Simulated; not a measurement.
The calculation's input:

```
crystal:
  lattice:
    - [2.8027, 0.0, 0.0]
    - [-1.40135, 2.4272093992, 0.0]
    - [0.0, 0.0, 3.7421]
  atoms:
    - { symbol: Ru, position: [0.3333333333, 0.6666666667, 0.25] }
    - { symbol: Ru, position: [0.6666666667, 0.3333333333, 0.75] }
basis:
  ecutwfc: 420
kpoints:
  mp_grid: { grid: [18, 18, 10] }
hamiltonian:
  xc: pbesol
  pseudopotentials: { kind: paw, paw: { folder: soft_1 } }
scf:
  occupations: { method: gaussian, width: 0.15 }
output:
  forces: true
  stress: true
  eigenvalues: true
  write_density: true
  write_potential: true
  elf: true
  volumetric_format: npy
```

Launched as:

```sh
dft run input.yaml --threads 1 --pin off --max-ram 2048MiB --backend cpu --events-out ev --progress --plain --runs-dir out
```

Below, planes, directions and counts refer to the conventional cell (a = 2.80 Å, b = 2.80 Å, c = 3.74 Å, α = 90.00°, β = 90.00°, γ = 120.00°).

Space group P6₃/mmc; computed pressure about 31 GPa in this cell; computed without spin polarisation; PAW files of the earlier set (soft_1).

Theory: DFT PBEsol, scalar-relativistic, plane waves, PAW.

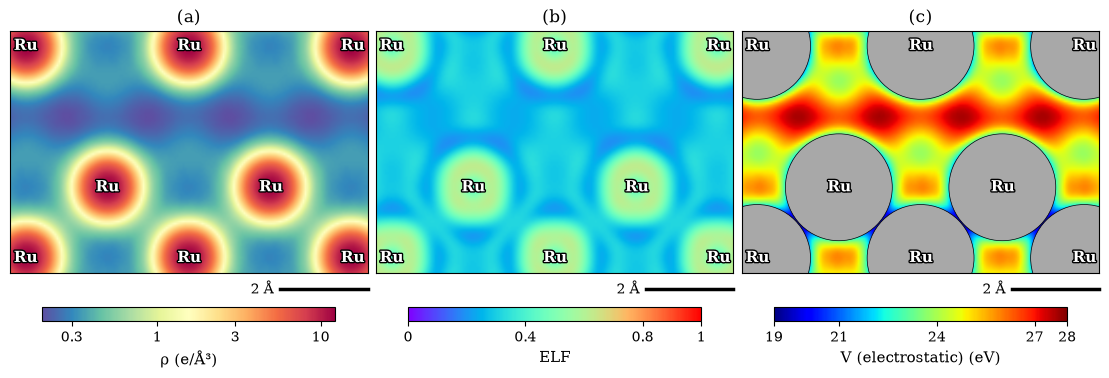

Ru. (a) valence electron density; (b) ELF; (c) electrostatic potential (local pseudopotential plus Hartree) felt by an electron on the (110) plane of the conventional cell. Grey discs cover the atomic cores in the potential map.

Core electrons are frozen (PAW), and the valence fields are smoothed inside the atomic spheres.

Q: Describe what can be read from this map.

A: Atoms in the plane: Ru. Ru–Ru (2.47 Å): the density is about 0.58 e/Å³ at the midpoint; the ELF is about 0.30 at the midpoint. Between the atoms the lowest density in this plane is 0.2 e/Å³. The features right at Ru lie inside the PAW spheres, where the map follows smoothed inner orbitals and isn't to be read closely. Outside the cores the potential energy rises away from the atoms and is highest about 1.9 Å from the nearest atoms; its zero is arbitrary.

Q: Does the calculation make it a metal, or give it a gap?

A: It is gapless in this calculation (a metal or semimetal).

Timing: the PBEsol single point behind this (2 atoms in its input) needed 2.5 s (wall time) on one thread of AMD EPYC 9R45 (Zen 5), with a peak memory of 0.4 GiB. The host was shared with other jobs. The program was a development build.
